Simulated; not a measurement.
# The substitutional impurity Hf_Si in SiC (F-43m) at charge −1, part 2 of 2

How does the lattice of SiC (F-43m) respond to Hf_Si at charge −1, and which states lie at the filling edge? The model is a cell of 54 host atoms with 1 Si taken out and 1 Hf put in.

Plane-wave PAW DFT, r2SCAN; relaxation and single points of a defect supercell at fixed charge in a uniform background.

So far: The structure; Relaxation, r2SCAN.

### Step 2. Relaxation, r2SCAN (continued)

Level of this step: plane-wave PAW DFT, r2SCAN; relaxation of all atoms of a defect supercell at fixed charge in a uniform background; PAW set soft_1.

Step by step:

| step | energy less that of the first step (eV) | largest force component (eV/Å) |
| --- | --- | --- |
| 1 | 0.0000 | 5.4823 |
| 2 | -3.5528 | 1.2106 |
| 3 | -4.0975 | 0.0515 |
| 4 | -4.0975 | 0.0519 |
| 5 | -4.0978 | 0.0361 |
| 6 | -4.0983 | 0.0064 |
| 7 | -4.0983 | 0.0064 |

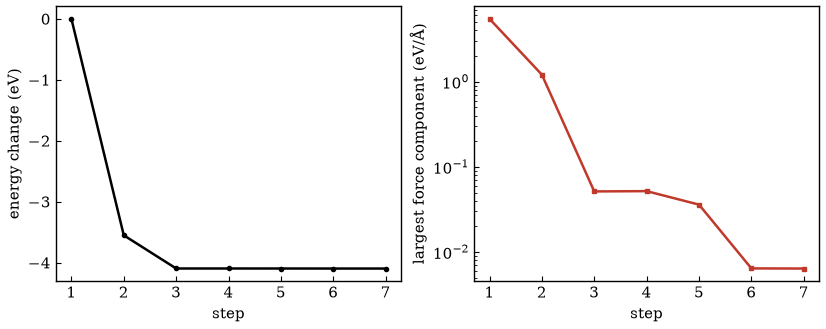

Energy and largest force along the relaxation.

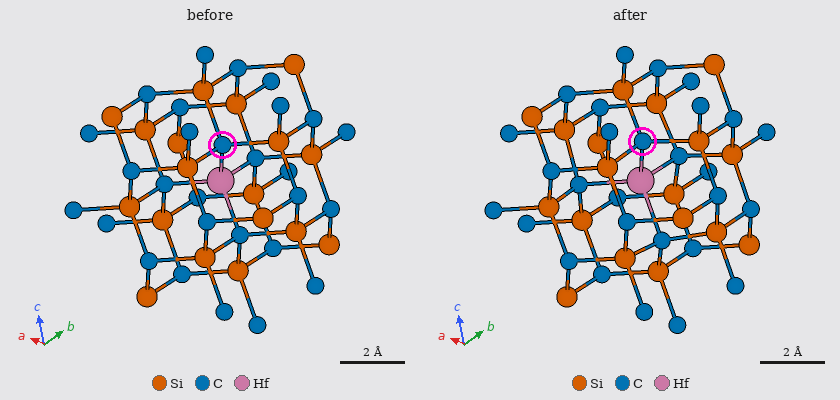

Before and after: the atoms that start within 5 Å of the centre. C36, which moves most, is ringed if it is among them.

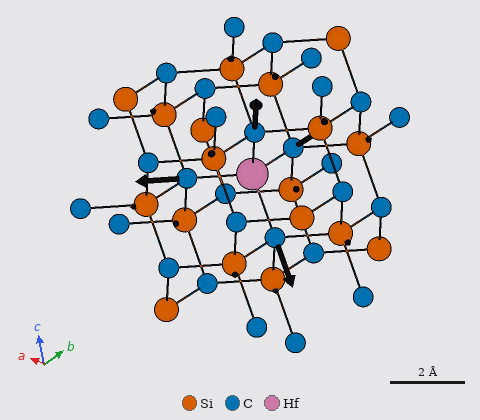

Displacements in the relaxation from the typed sites near the centre, exaggerated, the mean shift taken out; the longest in the cell stands for 0.19 Å.

The atoms that moved most (Å, from the sites as typed, ahead of the random displacement, the mean shift of all atoms taken out):

| atom | dx | dy | dz | length |
| --- | --- | --- | --- | --- |
| C36 | 0.112 | 0.112 | 0.112 | 0.194 |
| C30 | -0.109 | 0.108 | -0.109 | 0.188 |
| C18 | 0.108 | -0.109 | -0.109 | 0.188 |
| C34 | -0.109 | -0.109 | 0.108 | 0.188 |
| Si53 | 0.008 | 0.018 | 0.018 | 0.027 |
| Si31 | 0.018 | 0.018 | 0.008 | 0.027 |
| Si23 | 0.018 | 0.008 | 0.018 | 0.026 |
| Si21 | -0.007 | -0.017 | 0.016 | 0.024 |

The largest force component ends at 0.0064 eV/Å, within the tolerance of 0.02 eV/Å. The energy fell by 4.10 eV, counted from the randomly displaced start.

Neighbours of Hf35 at the end:

| atom | distance (Å) |
| --- | --- |
| C36 | 2.075 |
| C34 | 2.077 |
| C18 | 2.077 |
| C30 | 2.077 |
| Si23 | 3.101 |
| Si31 | 3.101 |
| Si53 | 3.101 |
| Si25 | 3.104 |
| Si13 | 3.104 |
| Si47 | 3.104 |
| Si5 | 3.104 |
| Si51 | 3.104 |
| Si21 | 3.104 |
| Si17 | 3.106 |
| Si29 | 3.106 |
| Si33 | 3.106 |

### Step 3. Single point

This run also reports how far each state near the gap is spread, and the spin density at the nuclei.

Input file qm1_M1.point/input.yaml:

```yaml
crystal:
  checkpoint: "../qm1_M1.relax.run"
  host: checkpoint
total_charge: -1
basis:
  ecutwfc: 500
  xc_grid: 2
hamiltonian:
  xc: r2scan
  pseudopotentials: { kind: paw, paw: { folder: soft_1 } }
kpoints:
  mp_grid: { grid: [2, 2, 2], shift: [0.5, 0.5, 0.5] }
magnetization:
  spin_polarized: true
  initial_magnetization: 1
  spin_locking: { lock_magnetization: hard }
scf:
  occupations: { method: fixed }
  max_iter: 80
output:
  forces: true
  eigenvalues: true
  charged_corrections:
    epsilon: 7.06
    static_epsilon: 10.43
    defect_position: [0.333333, 0.666667, 0.666667]
  eigenstates: { localisation: true }
  populations: true
  efg: {}
  band_densities: [{ bands: [v1, v1] }, { bands: [c1, c1] }]
  write_density: true
  write_potential: true
  volumetric_format: npy
  elf: true
checkpoint:
  read: "../qm1_M1.relax.run"
  write: "../qm1_M1.point.run"
  compress: false
  write_wavefunctions: false
  write_every: 100000
```

Started as:

```console
$ dft run input.yaml --threads 4 --pin off --max-ram 7536MiB --backend cpu --events-out ev --progress --plain --runs-dir out
```

Numbers of over 12 decimals in the logs are rounded to 6 here.

What it wrote:

```text
[...]
Warning: at least one further symmetry operation maps every atom of the structure, as the run holds it, onto an atom to within 2.42e-5 (fractional), and is not used: no operation is sought that the atoms, as the run holds them, miss by more than 2.00e-5, [...]
[...]
crystal.checkpoint: the structure is that of <dir>, a `relax` run, at its step 7: its result, under r2scan at a charge of -1 e; 54 atoms read, 0 with a starting moment; crystal.structure_sha256 for this input is
Hf: output.efg is read without spin–orbit coupling, which moves field gradients at and beside such atoms by some per cent and up to a factor of two; PAW files take it under magnetization.noncollinear and magnetization.spin_orbit
[...]
Crystal: 54 atoms, lattice volume = 558.142 Å³
Basis set: ecut = 500 eV, 14163 PW (Γ), exchange–correlation on 144×144×144 points (8 copies of the dense FFT grid, shifted against one another)
Bands: 174, of which v1, the nominal top of the filled ones, is band 120 counted from 1 (119 counted from 0)
Symmetry: 1 space group operations
[...]
k-points: 4 of 8 (time reversal used)
[...]
Stability of the state it starts from, as read at its close in the collinear treatment: not read, because the mixer in use, unlike msr1, does not test its closes by its own steps (another_mixer); its run was given moments
Starting moments: Σ|m| = 1 μB on 54 of 54 sites; this step starts from the density that it was given
[...]
SCF iter   1: F=—  HF=-39146.592022 eV  |F-HF|=—  |Δ(HF+E_count)|=         —  Δρ=8.13e-7 (↑8.12e-7 ↓8.13e-7)  dr2=9.10e-9  dr2_τ=6.57e-11  dr2_m=7.85e-13  M=1.000 μB ∫|m|=1.041 μB  β_m=1.20  ethr=1.20e-11  ⟨swp⟩=3.0  Hψ=3300  notcnv=0
[...]
SCF iter   2: F=-39146.592022 eV  HF=-39146.592022 eV  |F-HF|=3.55e-9  |Δ(HF+E_count)|=   2.72e-9  Δρ=6.24e-7 (↑6.24e-7 ↓6.24e-7)  dr2=5.52e-9  dr2_τ=3.86e-11  dr2_m=3.64e-14  M=1.000 μB ∫|m|=1.041 μB  ethr=3.81e-12  ⟨swp⟩=6.0  Hψ=5900  notcnv=0
SCF 1 converged in 2 iterations: F = -39146.592022 eV  dr2 = 5.52e-9
[...]
this state was not tested for a lower state beside it, because the mixer in use, unlike msr1, does not test its closes by its own steps (another_mixer; see scf.mixing.algorithm and scf.lower_state_search)
SCF converged after 2 iterations
Magnetization: 1.0000 μB (120.0000 up, 119.0000 down)
Absolute magnetization: 1.0443 μB (∫|ρ↑−ρ↓|, with the PAW one-centre terms)
[...]
Per-site moments (μB) at R_I (Å): [(0.00374874, 0.778181), (0.000918458, 0.777778), (0.00380749, 0.777782), [... 51 left out ...]
Free energy (F): -39146.592022 eV
[...]
Internal energy: -39146.592022 eV  (E = F + TS)
E sigma→0 (E₀):  -39146.592022 eV
Fermi energy:    12.251513 (↑ 12.507593, ↓ 9.702771) eV
[...]
--- Forces (eV/Å), atoms counted from 1 ---
  atom   1  Si    -0.00555514     0.00269722     0.00011507
  atom   2  C     -0.00135054     0.00017950    -0.00008848
  [... 15 atoms left out ...]
  atom  18  C      0.00038450     0.00146554     0.00156047
  [... 10 atoms left out ...]
  atom  29  Si     0.00236780     0.00119742     0.00195130
  atom  30  C      0.00098370     0.00080855     0.00247639
  [... 2 atoms left out ...]
  atom  33  Si     0.00350857     0.00103498    -0.00053748
  atom  34  C      0.00029386     0.00115015     0.00231498
  atom  35  Hf     0.00472822     0.00526127     0.00573664
  atom  36  C     -0.00532231    -0.00227722    -0.00311807
  [... 10 atoms left out ...]
  atom  47  Si     0.00422481    -0.00169177     0.00037779
  [... 3 atoms left out ...]
  atom  51  Si     0.00368074     0.00181875    -0.00154096
  [... 1 atom left out ...]
  atom  53  Si    -0.00048207    -0.00612045    -0.00589337
  [... 1 atom left out ...]
  max |Σ_I F_I| component: 1.77e-3 eV/Å
--- PAW observables at the nuclei: V_zz in 10²¹ V/m², potentials from the cell's mean, atoms counted from 1 ---
  [... 34 lines on atoms farther from the defect left out ...]
  atom  18  C  V_zz =    -2.150777   η = 0.0045   by run symmetry: allowed
            electrostatic potential = -419.844862 V   contact ρ = 865.896033 e/Å³   contact ρ_s (e/Å³): all electrons +0.029851, valence +0.030761
  [... 20 lines on atoms farther from the defect left out ...]
  atom  29  Si V_zz =    -0.754289   η = 0.7911   by run symmetry: allowed
[...]
atom  30  C  V_zz =    -2.150999   η = 0.0046   by run symmetry: allowed
[...]
atom  33  Si V_zz =    -0.754235   η = 0.7960   by run symmetry: allowed
[...]
atom  34  C  V_zz =    -2.150151   η = 0.0047   by run symmetry: allowed
[...]
atom  35  Hf V_zz =    -2.986731   η = 0.0043   by run symmetry: allowed
[...]
atom  36  C  V_zz =    -2.225148   η = 0.0003   by run symmetry: allowed
[...]
atom  47  Si V_zz =    -0.777069   η = 0.9217   by run symmetry: allowed
[...]
atom  51  Si V_zz =    -0.776904   η = 0.9266   by run symmetry: allowed
[...]
atom  53  Si V_zz =    +0.759201   η = 0.9610   by run symmetry: allowed
[...]
--- Charged-cell corrections in eV (Makov–Payne, q = -1.000 e, ε = 7.060 of the electrons, 10.430 with the ions) ---
[...]
E_corr1          = +0.357746  (monopole, q²α_M/2εL)
  F Makov-Payne    = n/a  (the rows are of the electrons' constant alone; dft place-levels tells what screens the charge)
[...]
--- Band table (eV; the first three rows and the last of 8) ---
[...]
[... further k-points left out ...]
--- Löwdin populations: 54 sites ---
  site symbol       q [e]    m [muB]
     0     Si      2.9689     0.0206
     1      C      4.9804     0.0044
  [... 15 atoms left out ...]
    17      C      4.9952     0.0088
  [... 10 atoms left out ...]
    28     Si      2.9634     0.0261
    29      C      4.9951     0.0088
  [... 2 atoms left out ...]
    32     Si      2.9634     0.0261
    33      C      4.9951     0.0088
    34     Hf     24.9890     0.0656
    35      C      5.0010     0.0169
  [... 10 atoms left out ...]
    46     Si      2.9636     0.0228
  [... 3 atoms left out ...]
    50     Si      2.9637     0.0228
  [... 1 atom left out ...]
    52     Si      2.9635     0.0247
  [... 1 atom left out ...]
  spilling = 0.009719 (of n_electrons = 239.000000)
--- Band densities, each state counted as filled ---
  window                                       electrons  max residual (eV)  cut levels
  bands: [v1, v1]                    1.000000 + 1.000000             1.7e-5           0
  bands: [c1, c1]                    1.000000 + 1.000000             1.6e-5           2
```

Wall time 64 s (4 threads of Arm Neoverse V1, shared host); peak memory 2.9 GiB; 4 min of CPU time.

From eigenstates.tsv, first k-point; energies on the run's zero. The participation number counts the atoms that a state is spread over, of 54; bands count from 0.

| spin | band | energy (eV) | occupation | participation | largest share on | share |
| --- | --- | --- | --- | --- | --- | --- |
| down | 113 | 9.042 | 1.00 | 33.1 | C28 | 0.08 |
| down | 114 | 9.348 | 1.00 | 10.2 | C36 | 0.26 |
| down | 115 | 9.402 | 1.00 | 19.1 | C34 | 0.15 |
| down | 116 | 9.403 | 1.00 | 19.1 | C30 | 0.15 |
| down | 117 | 9.682 | 1.00 | 38.3 | C32 | 0.05 |
| down | 118 | 9.682 | 1.00 | 38.3 | C54 | 0.05 |
| down | 119 | 12.651 | 0.00 | 47.7 | Hf35 | 0.04 |
| down | 120 | 12.717 | 0.00 | 48.9 | Hf35 | 0.04 |
| down | 121 | 12.717 | 0.00 | 48.9 | Hf35 | 0.04 |
| down | 122 | 13.240 | 0.00 | 30.4 | Hf35 | 0.13 |
| down | 123 | 13.240 | 0.00 | 30.3 | Hf35 | 0.13 |
| up | 114 | 9.312 | 1.00 | 10.8 | C36 | 0.25 |
| up | 115 | 9.385 | 1.00 | 19.2 | C34 | 0.15 |
| up | 116 | 9.385 | 1.00 | 19.2 | C30 | 0.15 |
| up | 117 | 9.669 | 1.00 | 38.7 | C32 | 0.04 |
| up | 118 | 9.669 | 1.00 | 38.7 | C54 | 0.04 |
| up | 119 | 12.508 | 1.00 | 46.7 | Hf35 | 0.05 |
| up | 120 | 12.627 | 0.00 | 48.8 | Hf35 | 0.05 |
| up | 121 | 12.627 | 0.00 | 48.8 | Hf35 | 0.05 |
| up | 122 | 13.171 | 0.00 | 32.9 | Hf35 | 0.12 |
| up | 123 | 13.172 | 0.00 | 32.9 | Hf35 | 0.12 |
| up | 124 | 13.199 | 0.00 | 44.7 | Hf35 | 0.06 |

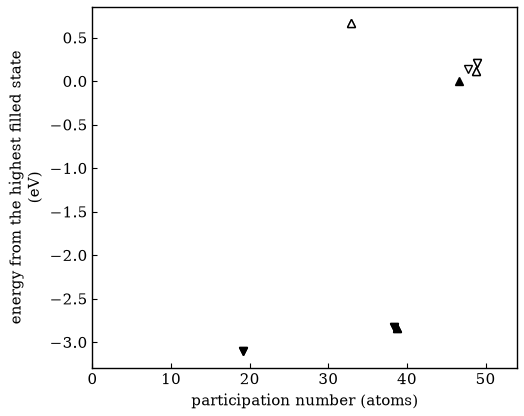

States next to the filling edge at the first k-point: energy against spread. Filled marks are occupied, open marks empty; triangles up and down are the spins.

Valence electrons by atom (Löwdin), nearest atoms first, with the excess over far atoms of the same element, which can also hold differences between inequivalent host sites (the log counts sites from 0):

| atom | distance from the centre (Å) | electrons | excess |
| --- | --- | --- | --- |
| Hf35 | 0.00 | 24.989 | - |
| C34 | 2.07 | 4.995 | 0.012 |
| C30 | 2.08 | 4.995 | 0.012 |
| C18 | 2.08 | 4.995 | 0.012 |
| C36 | 2.08 | 5.001 | 0.018 |
| Si51 | 3.10 | 2.964 | -0.003 |
| Si33 | 3.10 | 2.963 | -0.003 |
| Si47 | 3.10 | 2.964 | -0.003 |

The atoms' spheres hold 0.18 of the 1 μB, none over 0.02 μB.

Isotropic hyperfine couplings from the contact spin densities (Fermi contact term with core polarisation, no dipolar part), the largest:

| atom | isotope | distance from the centre (Å) | contact spin density (e/Å³) | A (MHz) |
| --- | --- | --- | --- | --- |
| C10 | 13C | 5.66 | 0.229 | 38.1 |
| C32 | 13C | 4.74 | 0.167 | 27.9 |
| C24 | 13C | 4.75 | 0.167 | 27.8 |
| C54 | 13C | 4.75 | 0.167 | 27.8 |
| C50 | 13C | 4.74 | 0.160 | 26.6 |
| C42 | 13C | 4.75 | 0.159 | 26.6 |
| C20 | 13C | 4.75 | 0.159 | 26.6 |
| C38 | 13C | 5.66 | 0.147 | 24.5 |
| C12 | 13C | 3.62 | 0.131 | 21.9 |
| C28 | 13C | 3.61 | 0.131 | 21.9 |

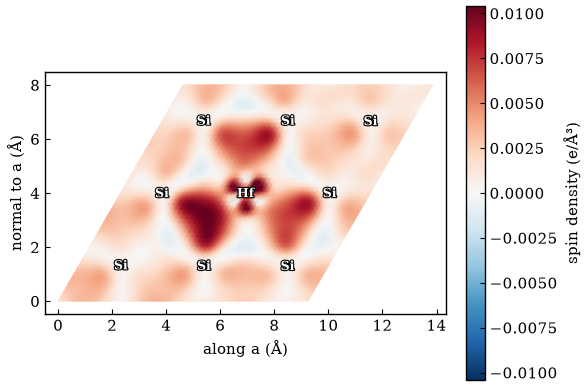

Spin density in the ac plane at fractional y = 0.667, through the centre, with atoms of Si and Hf within 0.45 Å of it.

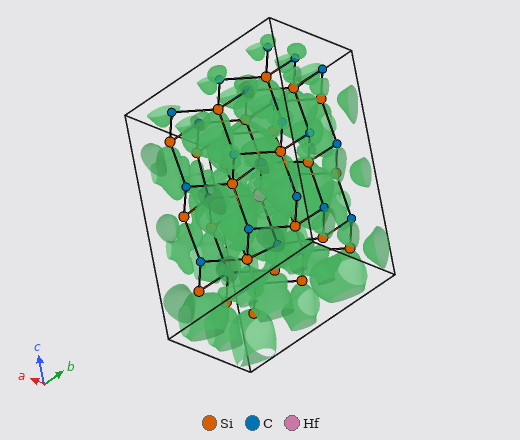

Surfaces of spin density = ±0.0033 e/Å³, which hold about 50 % of the integral of its size. The two colours are the two signs.

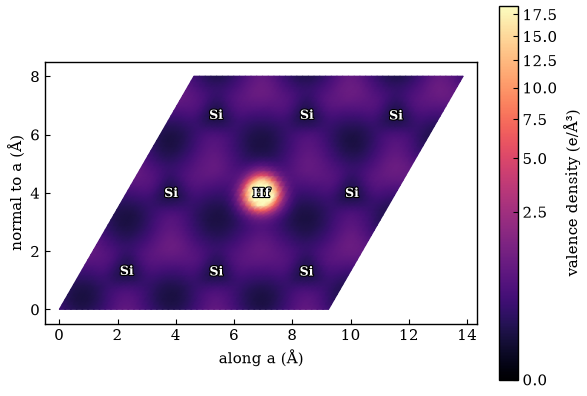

Valence density in the ac plane at fractional y = 0.667, through the centre, with atoms of Si and Hf within 0.45 Å of it. It is the smooth field of the valence electrons, not physical close to the nuclei. The colour scale is stretched toward low values.

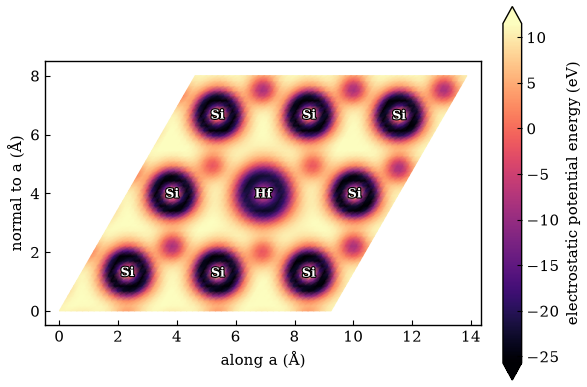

Electrostatic potential energy in the ac plane at fractional y = 0.667, through the centre, with atoms of Si and Hf within 0.45 Å of it. With pseudopotentials it is smooth inside the atoms' cores, unlike the true potential.

From the caveats of place-levels on the r2SCAN run of this state at a 2×2×2 shifted mesh, each cut to its opening words:

- charge −1 (1 μB): it parts from the run at its places by a charge that spreads by about 2.6 Å along one vector (1.3 Å or more is wide), by its potential at epsilon 7.06, taken [...]
- charge −1 (1 μB): a band-filling correction moves a carrier to the host's band edge, which changes its energy by -0.623 eV
- charge −1 (1 μB): its alignment with the host at atomic sites is doubtful: the mean over the far sites moves by +0.1231 eV from their farther parts to their nearer, more than [...]
- charge −1 (1 μB): flagged: stability check not made

### Step 4. Outcome

- charge: −1
- total moment: 1.00 μB, locked in the input
- energy gained in the first finished relaxation of this state as set up: 4.10 eV, from the randomly displaced start
- largest displacement from the ideal sites: 0.19 Å
- neighbours of Hf35: C 2.07, C 2.08, C 2.08, C 2.08, Si 3.10, Si 3.10, Si 3.10, Si 3.10, Si 3.10, Si 3.10, Si 3.10, Si 3.10, Si 3.10, Si 3.11 Å
- move of Hf35 off its site: 0.01 Å
- states at the filling edge: highest filled above lowest empty

At charge −1 the cell relaxes by 4.10 eV from its start (a figure that depends in part on that start) in its first finished relaxation; after the last one (r2SCAN) atoms stand up to 0.19 Å from the ideal sites. place-levels (r2SCAN) holds charge −1 at 1 μB, and puts (0/−1) at 1.77 eV (with band filling) above the valence top, with a gap of 1.71 eV. The energy fell by 4.098 eV from the randomly displaced start; against the sites as typed, C36 ends farthest off, by 0.19 Å, once the mean shift is taken out. Against a neutral run at the same places, place-levels reads the difference in charge as wide (2.60 Å where it is widest against the cell, wide from 1.31 Å); the carrier so read can be that of either run. Under r2SCAN at a 2×2×2 shifted mesh, the highest filled level lies above the lowest empty one, over k-points or spin channels, which fixed occupations don't describe. Under r2SCAN at a 2×2×2 shifted mesh, the place-levels run that reads this state adds a band-filling term of -0.62 eV, which it does where it finds carriers beyond a band edge of the host. Under r2SCAN the spin or a carrier reads as spread out; as far as it is, those hyperfine couplings shrink as the cell grows and aren't those of a centre alone. What this leaves open: r2SCAN makes the gap too small and tends to spread out bound carriers; spin–orbit coupling, which can matter with heavy atoms, is left out.

[Logs are printed without paths, hosts, clocks, repeated set-up lines and the standing remarks that a program may print on its own settings, such as how far it seeks lower states.]

[Hosts, paths, dates, database ids (printed as entryN), source tags and the programs' standing remarks are cut or masked in the printed files.]

[A defect's name tells the site on which it was built; relaxed atoms can leave that site.]

[For some hosts the program warned that the k-mesh of the response run may be too coarse for force constants and the static dielectric constant; such warnings are not shown here.]
